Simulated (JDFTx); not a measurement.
## Run report: AlWB, band-structure run

The run: band-structure run of AlWB (Cmcm, 6 atoms in the cell). Method and program: Kohn-Sham DFT of a periodic cell, PBE, PseudoDojo-SR-PBE-0.4.1-standard, no spin polarisation (JDFTx 1.7.0 (patched build)).

The structure derives from a Materials Project entry.

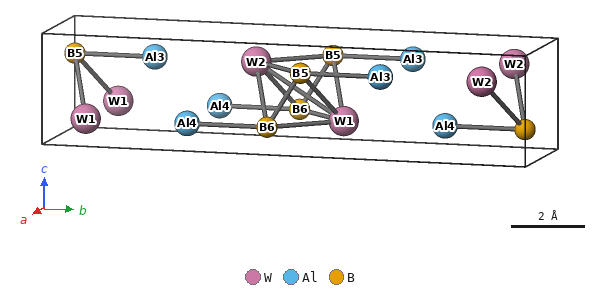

**Figure 1.** The structure as given in the input (ball-and-stick view of the cell 2 times as large as that of the calculation, set on its symmetry axes, seen slightly off an axis; atoms are numbered from 1 in the order of the input).

The input
```
include AlBW.lattice
coords-type Lattice
include AlBW.ionpos

ion-species pseudo/W.upf
ion-species pseudo/Al.upf
ion-species pseudo/B.upf
elec-cutoff 38 304
elec-ex-corr gga-PBE
elec-smearing Fermi 0.0018374661
elec-n-bands 27
electronic-minimize nIterations 30 energyDiffThreshold 1e-06
davidson-band-ratio 1.3
forces-output-coords Cartesian
include path.kpoints
symmetries none
fix-electron-density run.$VAR

dump-name bands.$VAR
dump End Ecomponents EigStats BandEigs Kpoints Forces
```

File AlBW.lattice
```
lattice \
    3.0291938825     3.0291938825     0.0000000000 \
  -13.1500367677    13.1500367677     0.0000000000 \
    0.0000000000     0.0000000000     5.8665512914
```

File AlBW.ionpos
```
ion W      0.9095817500     0.0904182500     0.2500000000 1
ion W      0.0904182500     0.9095817500     0.7500000000 1
ion Al     0.3001384700     0.6998615300     0.7500000000 1
ion Al     0.6998615300     0.3001384700     0.2500000000 1
ion B      0.4654847100     0.5345152900     0.7500000000 1
ion B      0.5345152900     0.4654847100     0.2500000000 1
```

File path.kpoints
```
kpoint +0.0000000000 +0.0000000000 +0.0000000000 0.020000000000
kpoint +0.0526532014 +0.0526532014 +0.0000000000 0.020000000000
kpoint +0.1053064027 +0.1053064027 +0.0000000000 0.020000000000
kpoint +0.1579596041 +0.1579596041 +0.0000000000 0.020000000000
kpoint +0.2106128055 +0.2106128055 +0.0000000000 0.020000000000
kpoint +0.2632660068 +0.2632660068 +0.0000000000 0.020000000000
kpoint +0.0000000000 +0.5000000000 +0.0000000000 0.020000000000
kpoint +0.0000000000 +0.5000000000 +0.1000000000 0.020000000000
kpoint +0.0000000000 +0.5000000000 +0.2000000000 0.020000000000
kpoint +0.0000000000 +0.5000000000 +0.3000000000 0.020000000000
kpoint +0.0000000000 +0.5000000000 +0.4000000000 0.020000000000
kpoint +0.0000000000 +0.5000000000 +0.5000000000 0.020000000000
kpoint +0.2632660068 +0.2632660068 +0.5000000000 0.020000000000
kpoint +0.2106128055 +0.2106128055 +0.5000000000 0.020000000000
kpoint +0.1579596041 +0.1579596041 +0.5000000000 0.020000000000
kpoint +0.1053064027 +0.1053064027 +0.5000000000 0.020000000000
kpoint +0.0526532014 +0.0526532014 +0.5000000000 0.020000000000
kpoint +0.0000000000 +0.0000000000 +0.5000000000 0.020000000000
kpoint +0.0000000000 +0.0000000000 +0.4000000000 0.020000000000
kpoint +0.0000000000 +0.0000000000 +0.3000000000 0.020000000000
kpoint +0.0000000000 +0.0000000000 +0.2000000000 0.020000000000
kpoint +0.0000000000 +0.0000000000 +0.1000000000 0.020000000000
kpoint +0.0000000000 +0.0000000000 +0.0000000000 0.020000000000
kpoint -0.2500000000 +0.2500000000 +0.0000000000 0.020000000000
kpoint -0.5000000000 +0.5000000000 +0.0000000000 0.020000000000
kpoint -0.4526532014 +0.5473467986 +0.0000000000 0.020000000000
kpoint -0.4053064027 +0.5946935973 +0.0000000000 0.020000000000
kpoint -0.3579596041 +0.6420403959 +0.0000000000 0.020000000000
kpoint -0.3106128055 +0.6893871945 +0.0000000000 0.020000000000
kpoint -0.2632660068 +0.7367339932 +0.0000000000 0.020000000000
kpoint -0.2632660068 +0.7367339932 +0.1000000000 0.020000000000
kpoint -0.2632660068 +0.7367339932 +0.2000000000 0.020000000000
kpoint -0.2632660068 +0.7367339932 +0.3000000000 0.020000000000
kpoint -0.2632660068 +0.7367339932 +0.4000000000 0.020000000000
kpoint -0.2632660068 +0.7367339932 +0.5000000000 0.020000000000
kpoint -0.3106128055 +0.6893871945 +0.5000000000 0.020000000000
kpoint -0.3579596041 +0.6420403959 +0.5000000000 0.020000000000
kpoint -0.4053064027 +0.5946935973 +0.5000000000 0.020000000000
kpoint -0.4526532014 +0.5473467986 +0.5000000000 0.020000000000
kpoint -0.5000000000 +0.5000000000 +0.5000000000 0.020000000000
kpoint -0.5000000000 +0.5000000000 +0.4285714286 0.020000000000
kpoint -0.5000000000 +0.5000000000 +0.3571428571 0.020000000000
kpoint -0.5000000000 +0.5000000000 +0.2857142857 0.020000000000
kpoint -0.5000000000 +0.5000000000 +0.2142857143 0.020000000000
kpoint -0.5000000000 +0.5000000000 +0.1428571429 0.020000000000
kpoint -0.5000000000 +0.5000000000 +0.0714285714 0.020000000000
kpoint -0.5000000000 +0.5000000000 +0.0000000000 0.020000000000
kpoint +0.0000000000 +0.0000000000 +0.5000000000 0.020000000000
kpoint -0.2500000000 +0.2500000000 +0.5000000000 0.020000000000
kpoint -0.5000000000 +0.5000000000 +0.5000000000 0.020000000000
```

Hardware: 1 thread of AMD EPYC (Zen 3), 64 GiB of memory available, shared host.

Launched with:
```bash
jdftx -c 1 -i bands.in -o bands.out
```

The program's output
```
*************** JDFTx 1.7.0 (patched build) ***************

Input parsed successfully to the following command list (including defaults):
[... the input with its defaults ...]

---------- Initializing the Grid ----------
R =
[      3.02919      3.02919            0  ]
[       -13.15        13.15            0  ]
[            0            0      5.86655  ]
unit cell volume = 467.377
G =
[    1.03711  -0.238904          0  ]
[    1.03711   0.238904         -0  ]
[         -0          0    1.07102  ]
Minimum fftbox size, Smin = [  108  108  48  ]
Chosen fftbox size, S = [  108  108  48  ]

---------- Initializing tighter grid for wavefunction operations ----------
R =
[      3.02919      3.02919            0  ]
[       -13.15        13.15            0  ]
[            0            0      5.86655  ]
unit cell volume = 467.377
G =
[    1.03711  -0.238904          0  ]
[    1.03711   0.238904         -0  ]
[         -0          0    1.07102  ]
Minimum fftbox size, Smin = [  76  76  36  ]
Chosen fftbox size, S = [  80  80  36  ]

---------- Exchange Correlation functional ----------
Initalized PBE GGA exchange.
Initalized PBE GGA correlation.

---------- Setting up pseudopotentials ----------
Width of ionic core gaussian charges (only for fluid interactions / plotting) set to 0

Reading pseudopotential file 'pseudo/W.upf':
  'W' pseudopotential, 'PBE' functional
  Generated using ONCVPSP code by D. R. Hamann
  14 valence electrons, 4 orbitals, 8 projectors, 1001 radial grid points, with lMax = 3
    5S    l: 0   occupation:  2.0   eigenvalue: -2.905892
    5P    l: 1   occupation:  6.0   eigenvalue: -1.587650
    5D    l: 2   occupation:  4.0   eigenvalue: -0.164649
    6S    l: 0   occupation:  2.0   eigenvalue: -0.209951
  Core radius for overlap checks: 2.00 bohrs.

Reading pseudopotential file 'pseudo/Al.upf':
  'Al' pseudopotential, 'PBE' functional
  Generated using ONCVPSP code by D. R. Hamann
  3 valence electrons, 2 orbitals, 6 projectors, 1001 radial grid points, with lMax = 2
    3S    l: 0   occupation:  2.0   eigenvalue: -0.284914
    3P    l: 1   occupation:  1.0   eigenvalue: -0.099668
  Core radius for overlap checks: 1.74 bohrs.

Reading pseudopotential file 'pseudo/B.upf':
  'B' pseudopotential, 'PBE' functional
  Generated using ONCVPSP code by D. R. Hamann
  3 valence electrons, 2 orbitals, 4 projectors, 1001 radial grid points, with lMax = 1
    2S    l: 0   occupation:  2.0   eigenvalue: -0.347027
    2P    l: 1   occupation:  1.0   eigenvalue: -0.132548
  Core radius for overlap checks: 1.18 bohrs.

Initialized 3 species with 6 total atoms.

Folded 50 k-points by 1x1x1 to 50 k-points.

---------- Setting up k-points, bands, fillings ----------
No reducable k-points.
Computing the number of bands and number of electrons
Calculating initial fillings.
nElectrons:  40.000000   nBands: 27   nStates: 50

----- Setting up reduced wavefunction bases (one per k-point) -----
average nbasis = 5230.920 , ideal nbasis = 5229.213

---------- Setting up ewald sum ----------
Optimum gaussian width for ewald sums = 2.296715 bohr.
Real space sum over 1331 unit cells with max indices [  5  5  5  ]
Reciprocal space sum over 4851 terms with max indices [  10  10  5  ]

---------- Allocating electronic variables ----------
Reading n from file 'run.n' ... done
Initializing wave functions:  linear combination of atomic orbitals

----------- Band structure minimization -------------
Minimization will be done independently for each quantum number.

---- Minimization of quantum number:     0  [ +0.0000000 +0.0000000 +0.0000000 ]  0.040000000 ----
BandDavidson: Iter:   0  Eband: +0.058536013565851
BandDavidson: Iter:   1  Eband: +0.049909582690034  dEband: -8.626431e-03
BandDavidson: Iter:   2  Eband: +0.048345015454790  dEband: -1.564567e-03
BandDavidson: Iter:   3  Eband: +0.047798843560730  dEband: -5.461719e-04
[... 905 lines of inner loops ...]
BandDavidson: Iter:  12  Eband: +0.040399914235573  dEband: -1.656348e-06
BandDavidson: Iter:  13  Eband: +0.040399012715844  dEband: -9.015197e-07
BandDavidson: Converged (dEband<1.000000e-06)
	FillingsUpdate:  mu: +0.624620977  nElectrons: 40.000000
WARNING: these k-points are no uniform mesh, so that mu and the fillings of partly filled bands are only those of these points: take mu from the calculation that made the density or potential.

Dumping 'bands.eigStats' ...
	eMin: -2.115021 at state 0 ( [ +0.000000 +0.000000 +0.000000 ] spin 0 )
	HOMO: +0.624410 at state 23 ( [ -0.250000 +0.250000 +0.000000 ] spin 0 )
	mu  : +0.624621
	LUMO: +0.624754 at state 18 ( [ +0.000000 +0.000000 +0.400000 ] spin 0 )
	eMax: +0.845117 at state 49 ( [ +0.500000 +0.500000 +0.500000 ] spin 0 )
	HOMO-LUMO gap: +0.000344
	Optical gap  : +0.002225 at state 20 ( [ +0.000000 +0.000000 +0.200000 ] spin 0 )
Done!
```

Summary

- outcome: converged
- space group (tolerance 0.01 Å): Cmcm (63)
- electrons treated: 40
- Fermi energy of the self-consistent step: 17.077 eV
- gap on the band path: 0.00 eV
- wall time: 4.3 min
- peak memory: 0.26 GiB

Notes

The settings depart from the standard set-up of this series, which can bear on the numbers. Points of doubt noted for this run: coarse mesh. Spin–orbit coupling is left out, which matters for W.
